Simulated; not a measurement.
System: TiO2 (Rutile, P4_2/mnm), space group P4_2/mnm.

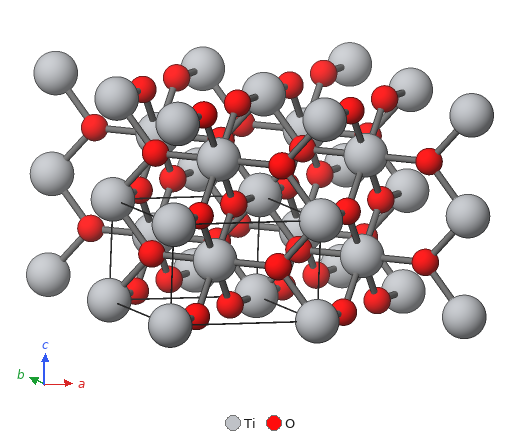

The structure (titanium light grey, oxygen red). 2×2×2 cells are drawn. Some periodic images of atoms are drawn too.

```
Ti O
1.0
     4.54894    0.00000    0.00000
     0.00000    4.54894    0.00000
     0.00000    0.00000    2.91748
Ti O
2 4
Direct
  0.00000 0.00000 0.00000
  0.50000 0.50000 0.50000
  0.30394 0.30394 0.00000
  0.19606 0.80394 0.50000
  0.69606 0.69606 0.00000
  0.80394 0.19606 0.50000
```

Method: DFT LDA, scalar-relativistic, plane waves, PAW; PAW set soft_1. Run with cutoff 420 eV, 8×8×8 k-mesh, fixed occupations, PAW set soft 1. The PAW files were made for PBE and serve the other functionals too.

Q: Predict the Born charge (rows field, columns displacement).

Neutrality makes the Born charges add up to zero. The most electronegative element, O, alone carries negative charge. Symmetry leaves 2 kinds of site among the 6 atoms, and equivalent atoms share their principal values. Mean Born charge (rows field, columns displacement): Ti1 6.76, O3 -3.38 e.

Born charge (rows field, columns displacement) (e), principal values of the symmetric part by kind of site:

| atom | atoms with these values | low | middle | high | mean |
| --- | --- | --- | --- | --- | --- |
| Ti1 | 2 | 5.32 | 7.32 | 7.65 | 6.76 |
| O3 | 4 | -4.96 | -3.82 | -1.36 | -3.38 |

In full for Ti1:

```
6.32 1.00 0.00
1.00 6.32 0.00
0.00 0.00 7.65
```

The run (DFPT phonons and Raman tensors, LDA, TiO2, 6 atoms, k-mesh 8×8×8, cutoff 420 eV) took 9.1 min on 4 threads of Arm Neoverse V1, shared host.

[Logs are printed without paths, hosts, clocks, repeated set-up lines and the standing remarks that a program may print on its own settings, such as how far it seeks lower states.]

[Hosts, paths, dates, database ids (printed as entryN), source tags and the programs' standing remarks are cut or masked in the printed files.]
